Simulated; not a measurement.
# CH4BrGaO2: a spread of methods and bases

Aim: run CH4BrGaO2 under a spread of inputs, and see what each costs and gives.

Computed with an electronic-structure code, Gaussian basis. Level: the settings change from run to run.

1 further run of the same task is left out (it didn't finish).

### Step 1. The molecule

The structure was relaxed beforehand with PBE0-D4 in a triple-zeta def2 set.

SMILES `C[O][Ga]([OH])[Br]`, 9 atoms, charge 0, spin multiplicity 1.

Atoms are counted from 1 here; the program's logs count them from 0.

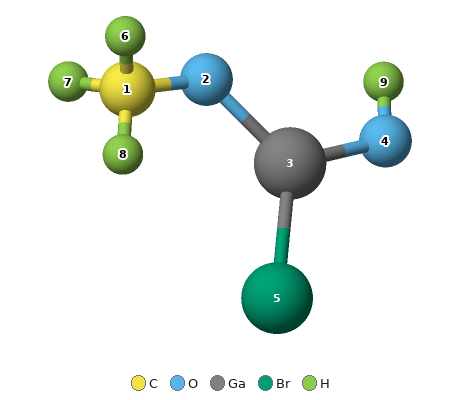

The geometry (carbon yellow, oxygen blue, gallium grey, bromine teal, hydrogen green); atoms are numbered from 1 in the order of the file.

### Step 2. BLYP/aug-cc-pVTZ

Options: high accuracy.

The input, in.yaml:

```yaml
crystal:
  periodic: [false, false, false]
  atoms:
    - {symbol: C, position_ang: [1.320895, 0.733509, 0.509657]}
    - {symbol: O, position_ang: [0.471704, -0.386616, 0.405319]}
    - {symbol: Ga, position_ang: [-1.060848, -0.400231, -0.473870]}
    - {symbol: O, position_ang: [-2.012807, -1.889243, -0.512143]}
    - {symbol: Br, position_ang: [-1.817007, 1.446965, -1.543886]}
    - {symbol: H, position_ang: [1.460460, 0.988191, 1.564811]}
    - {symbol: H, position_ang: [2.298687, 0.492012, 0.081415]}
    - {symbol: H, position_ang: [0.930927, 1.618074, -0.006650]}
    - {symbol: H, position_ang: [-1.592002, -2.602671, -0.024654]}
basis:
  gaussian: {orbitals: aug-cc-pVTZ}
hamiltonian: {xc: {name: BLYP}}
accuracy: high
```

On the command line:

```sh
> dft run in.yaml --threads 2 --pin off --events-out ev --progress --plain --max-ram 32768MiB --backend cuda --devices 0, --max-vram 18GiB
```

The program printed:

```text
Functional definition: BLYP
  name "BLYP"
  cite "Becke, Phys. Rev. A 38, 3098 (1988) doi:10.1103/PhysRevA.38.3098"
  cite "Lee, Yang & Parr, Phys. Rev. B 37, 785 (1988) doi:10.1103/PhysRevB.37.785"
  parameter beta = 0.0042
  parameter a = 0.04918
  parameter b = 0.132
  parameter c = 0.2533
  parameter d = 0.349
  exchange = b88_x(beta = beta)
  correlation = lyp_c(a = a, b = b, c = c, d = d)
5280 factors; integrals over basis functions are off by at most 4.7e-9 eV
mean field evaluation 1: about -127609.3776 eV, gradient 1.1e2 eV
mean field evaluation 2: about -127422.5686 eV, gradient 2.7e2 eV
mean field evaluation 4: about -127626.9758 eV, gradient 3.5e1 eV
mean field evaluation 8: about -127629.2498 eV, gradient 7.4e-1 eV
mean field evaluation 16: about -127629.2511 eV, gradient 8.3e-4 eV
mean field -127629.25114112 eV, -4690.2884692227 hartree, gradient 7.7e-9 eV, S^2 0.000000; 0 other end points of the search recorded, 0 dependent functions left out
reference -127629.25120717 eV, -4690.2884716498 hartree; 46, 46 occupied and 302, 302 virtual orbitals, 5280 factors
Total energy: -127629.25120717 eV, -4690.2884716498 hartree
```

Wall time 17 s (1 × H100 (card shared with other runs) with 2 threads, shared host); peak host memory 1.4 GiB.

### Step 3. rPW86-PBE/cc-pVTZ

Options: multiplicity 3, atoms shaken by 0.08 Å, finite nuclei.

The input, in.yaml:

```yaml
crystal:
  periodic: [false, false, false]
  atoms:
    - {symbol: C, position_ang: [1.406104, 0.630579, 0.580763]}
    - {symbol: O, position_ang: [0.473585, -0.299995, 0.398743]}
    - {symbol: Ga, position_ang: [-1.062999, -0.413096, -0.337125]}
    - {symbol: O, position_ang: [-1.875253, -1.865374, -0.545938]}
    - {symbol: Br, position_ang: [-2.001001, 1.480827, -1.540466]}
    - {symbol: H, position_ang: [1.398536, 1.124361, 1.683674]}
    - {symbol: H, position_ang: [2.322537, 0.548768, 0.119420]}
    - {symbol: H, position_ang: [0.723881, 1.558608, 0.013889]}
    - {symbol: H, position_ang: [-1.623045, -2.636878, -0.081276]}
basis:
  gaussian: {orbitals: cc-pVTZ, nuclear_model: gaussian}
magnetization: {spin_polarized: true, initial_magnetization: 2}
hamiltonian: {xc: {name: rPW86-PBE}}
output: {forces: true}
```

On the command line:

```sh
> dft run in.yaml --threads 2 --pin off --events-out ev --progress --plain --max-ram 32768MiB --backend cpu
```

The program printed, shortened:

```text
Functional definition: rPW86-PBE
  name "rPW86-PBE"
  cite "Murray, Lee & Langreth, J. Chem. Theory Comput. 5, 2754 (2009) doi:10.1021/ct900365q"
  cite "Perdew, Burke & Ernzerhof, Phys. Rev. Lett. 77, 3865 (1996) doi:10.1103/PhysRevLett.77.3865"
  parent pbe
[...]
1475 factors; their error is unknown
[...]
mean field -127675.74049021 eV, -4691.9969212899 hartree, gradient 2.6e-6 eV, S^2 2.002365; 10 other end points of the search recorded, 0 dependent functions left out
[...]
reference -127675.74060904 eV, -4691.9969256569 hartree; 47, 45 occupied and 185, 187 virtual orbitals, 1475 factors
Total energy: -127675.74060904 eV, -4691.9969256569 hartree
Atom 0 at     1.406104     0.630579     0.580763 Å, force    -3.565420     3.819168     2.454803 eV/Å
Atom 1 at     0.473585    -0.299995     0.398743 Å, force     5.012428    -1.651621     2.115591 eV/Å
Atom 2 at    -1.062999    -0.413096    -0.337125 Å, force    -2.693195     2.717487    -0.273013 eV/Å
Atom 3 at    -1.875253    -1.865374    -0.545938 Å, force    -2.518095    -2.544010    -1.769146 eV/Å
Atom 4 at    -2.001001     1.480827    -1.540466 Å, force    -0.519749     1.386315    -1.047147 eV/Å
Atom 5 at     1.398536     1.124361     1.683674 Å, force     0.308771    -1.061160    -2.090439 eV/Å
Atom 6 at     2.322537     0.548768     0.119420 Å, force     2.154631    -0.426629    -0.982467 eV/Å
Atom 7 at     0.723881     1.558608     0.013889 Å, force     1.317498    -0.558796     0.595716 eV/Å
Atom 8 at    -1.623045    -2.636878    -0.081276 Å, force     0.503131    -1.680754     0.996101 eV/Å
Dipole moment:     0.830878    -0.035795     0.388002 e Å
```

Wall time 1.8 min (2 threads, shared host); peak memory 0.99 GiB.

Largest force 5.773 eV/Å, dipole 4.41 D, ⟨S²⟩ 2.002.

### Step 4. SPW92/ANO-RCC-VTZP

This run has the search for lower states set to light.

The input, in.yaml:

```yaml
crystal:
  periodic: [false, false, false]
  atoms:
    - {symbol: C, position_ang: [1.320895, 0.733509, 0.509657]}
    - {symbol: O, position_ang: [0.471704, -0.386616, 0.405319]}
    - {symbol: Ga, position_ang: [-1.060848, -0.400231, -0.473870]}
    - {symbol: O, position_ang: [-2.012807, -1.889243, -0.512143]}
    - {symbol: Br, position_ang: [-1.817007, 1.446965, -1.543886]}
    - {symbol: H, position_ang: [1.460460, 0.988191, 1.564811]}
    - {symbol: H, position_ang: [2.298687, 0.492012, 0.081415]}
    - {symbol: H, position_ang: [0.930927, 1.618074, -0.006650]}
    - {symbol: H, position_ang: [-1.592002, -2.602671, -0.024654]}
basis:
  gaussian: {orbitals: ANO-RCC-VTZP}
hamiltonian: {xc: {name: SPW92}}
scf: {lower_state_search: light}
output: {forces: true}
```

Launched as before.

The program printed, shortened:

```text
Functional definition: SPW92
  name "SPW92"
  cite "Dirac, Proc. Camb. Phil. Soc. 26, 376 (1930) doi:10.1017/S0305004100016108"
  cite "Slater, Phys. Rev. 81, 385 (1951) doi:10.1103/PhysRev.81.385"
  cite "Perdew & Wang, Phys. Rev. B 45, 13244 (1992) doi:10.1103/PhysRevB.45.13244"
[...]
1731 factors; their error is unknown
[...]
mean field -128794.57758485 eV, -4733.1134261431 hartree, gradient 3.5e-5 eV, S^2 0.000000; 0 other end points of the search recorded, 0 dependent functions left out
[...]
reference -128794.57767153 eV, -4733.1134293285 hartree; 46, 46 occupied and 186, 186 virtual orbitals, 1731 factors
Total energy: -128794.57767153 eV, -4733.1134293285 hartree
Relativity: scalar
Atom 0 at     1.320895     0.733509     0.509657 Å, force    -0.299791    -0.260919    -0.084833 eV/Å
Atom 1 at     0.471704    -0.386616     0.405319 Å, force    -0.212631    -0.027057    -0.112334 eV/Å
Atom 2 at    -1.060848    -0.400231    -0.473870 Å, force     0.011720     0.007313     0.002983 eV/Å
Atom 3 at    -2.012807    -1.889243    -0.512143 Å, force    -0.104092     0.826689    -0.343330 eV/Å
Atom 4 at    -1.817007     1.446965    -1.543886 Å, force     0.161209    -0.323382     0.204617 eV/Å
Atom 5 at     1.460460     0.988191     1.564811 Å, force     0.015495     0.049533     0.277717 eV/Å
Atom 6 at     2.298687     0.492012     0.081415 Å, force     0.241440    -0.083394    -0.120570 eV/Å
Atom 7 at     0.930927     1.618074    -0.006650 Å, force    -0.138826     0.241882    -0.159738 eV/Å
Atom 8 at    -1.592002    -2.602671    -0.024654 Å, force     0.325478    -0.430667     0.335488 eV/Å
Dipole moment:     0.323978     0.012885     0.182274 e Å
```

Wall time 14 s (2 threads, shared host); peak memory 0.52 GiB.

Largest force 0.901 eV/Å, dipole 1.79 D.

### Step 5. r2SCANh/def2-TZVPP

Options: unrestricted orbitals, atoms shaken by 0.15 Å, D3(BJ) dispersion.

The input, in.yaml:

```yaml
crystal:
  periodic: [false, false, false]
  atoms:
    - {symbol: C, position_ang: [1.206715, 0.777850, 0.418636]}
    - {symbol: O, position_ang: [0.802221, -0.434347, 0.277458]}
    - {symbol: Ga, position_ang: [-1.313766, -0.579027, -0.756732]}
    - {symbol: O, position_ang: [-1.939293, -1.910162, -0.560923]}
    - {symbol: Br, position_ang: [-1.647280, 1.281732, -1.294646]}
    - {symbol: H, position_ang: [1.422985, 1.211254, 1.460325]}
    - {symbol: H, position_ang: [1.921431, 0.344783, 0.386738]}
    - {symbol: H, position_ang: [0.854861, 1.510485, -0.122679]}
    - {symbol: H, position_ang: [-1.813343, -2.479444, 0.110513]}
basis:
  gaussian: {orbitals: def2-TZVPP}
magnetization: {spin_polarized: true, initial_magnetization: 0}
hamiltonian: {xc: {name: r2SCANh}, dispersion: d3bj}
```

The command is unchanged.

The program printed, shortened:

```text
Warning: the engine holds no damping parameters fitted to this dispersion correction and functional, so the run takes those fitted to r2scanh beside the three-body term, which d3bj leaves out (hamiltonian.dispersion, under Limitations)
Functional definition: r2SCANh
  name "r2SCANh"
  cite "Bursch, Neugebauer, Ehlert & Grimme, J. Chem. Phys. 156, 134105 (2022) doi:10.1063/5.0086040"
  cite "Furness, Kaplan, Ning, Perdew & Sun, J. Phys. Chem. Lett. 11, 8208 (2020) doi:10.1021/acs.jpclett.0c02405"
  cite "Furness, Kaplan, Ning, Perdew & Sun, J. Phys. Chem. Lett. 11, 9248 (2020) doi:10.1021/acs.jpclett.0c03077"
  parent r2scan
[...]
1500 factors; their error is unknown
[...]
mean field -127612.98631416 eV, -4689.6907478566 hartree, gradient 4.2e-5 eV, S^2 0.000000; 0 other end points of the search recorded, 0 dependent functions left out
reference -127612.98632749 eV, -4689.6907483464 hartree; 46, 46 occupied and 199, 199 virtual orbitals, 1500 factors
Total energy: -127613.04385007 eV, -4689.6928622622 hartree
```

Wall time 30 s (2 threads, shared host); peak memory 1.2 GiB.

⟨S²⟩ 0.000.

### Step 6. rPW86-PBE/6-31G*

This run has multiplicity 3, restricted open-shell orbitals, a grid of angular degree 11, a point charge of 0.50 e beside it, D3(BJ) with three-body dispersion.

The input, in.yaml:

```yaml
crystal:
  periodic: [false, false, false]
  atoms:
    - {symbol: C, position_ang: [1.320895, 0.733509, 0.509657]}
    - {symbol: O, position_ang: [0.471704, -0.386616, 0.405319]}
    - {symbol: Ga, position_ang: [-1.060848, -0.400231, -0.473870]}
    - {symbol: O, position_ang: [-2.012807, -1.889243, -0.512143]}
    - {symbol: Br, position_ang: [-1.817007, 1.446965, -1.543886]}
    - {symbol: H, position_ang: [1.460460, 0.988191, 1.564811]}
    - {symbol: H, position_ang: [2.298687, 0.492012, 0.081415]}
    - {symbol: H, position_ang: [0.930927, 1.618074, -0.006650]}
    - {symbol: H, position_ang: [-1.592002, -2.602671, -0.024654]}
basis:
  gaussian: {orbitals: "6-31G*", final_grid: {core_spheres: 5, valence_spheres: 4, degree: 11}, point_charges: [{charge: 0.50, position_ang: [6.967, -0.964, 0.963]}]}
magnetization: {spin_polarized: false, initial_magnetization: 2}
hamiltonian: {xc: {name: rPW86-PBE}, dispersion: d3bjatm}
output: {forces: true}
```

Same command.

The program printed, shortened:

```text
Functional definition: rPW86-PBE
  name "rPW86-PBE"
  cite "Murray, Lee & Langreth, J. Chem. Theory Comput. 5, 2754 (2009) doi:10.1021/ct900365q"
  cite "Perdew, Burke & Ernzerhof, Phys. Rev. Lett. 77, 3865 (1996) doi:10.1103/PhysRevLett.77.3865"
  parent pbe
[...]
1363 factors; their error is unknown
[...]
mean field -127656.97593079 eV, -4691.3073364503 hartree, gradient 2.9e-6 eV, S^2 2.000000; 10 other end points of the search recorded, 0 dependent functions left out
[...]
reference -127656.97607079 eV, -4691.3073415954 hartree; 47, 45 occupied and 76, 78 virtual orbitals, 1363 factors
Total energy: -127657.15260212 eV, -4691.3138290022 hartree
Atom 0 at     1.320895     0.733509     0.509657 Å, force    -0.149575     0.188669    -0.227597 eV/Å
Atom 1 at     0.471704    -0.386616     0.405319 Å, force     3.257968    -0.101321     2.066843 eV/Å
Atom 2 at    -1.060848    -0.400231    -0.473870 Å, force    -0.694174    -0.178140    -0.489479 eV/Å
Atom 3 at    -2.012807    -1.889243    -0.512143 Å, force    -2.412334    -1.705297    -0.641667 eV/Å
Atom 4 at    -1.817007     1.446965    -1.543886 Å, force    -1.262574     2.924020    -1.747945 eV/Å
Atom 5 at     1.460460     0.988191     1.564811 Å, force     0.175963    -0.126961     0.445275 eV/Å
Atom 6 at     2.298687     0.492012     0.081415 Å, force     0.409241    -0.127407    -0.000305 eV/Å
Atom 7 at     0.930927     1.618074    -0.006650 Å, force    -0.025979     0.334453    -0.118026 eV/Å
Atom 8 at    -1.592002    -2.602671    -0.024654 Å, force     0.686357    -1.196952     0.713076 eV/Å
Dipole moment:     0.502875     0.072456     0.340457 e Å
```

It took 47 s on 2 threads, shared host; peak memory 0.31 GiB.

Largest force 3.860 eV/Å, dipole 2.94 D.

(Continued in part 2 of 2.)

Hardware used for the timed runs behind this: 2 threads (processor not recorded), plus one NVIDIA H100 GPU for one of the runs. Some GPUs were shared, and the program was a development build.
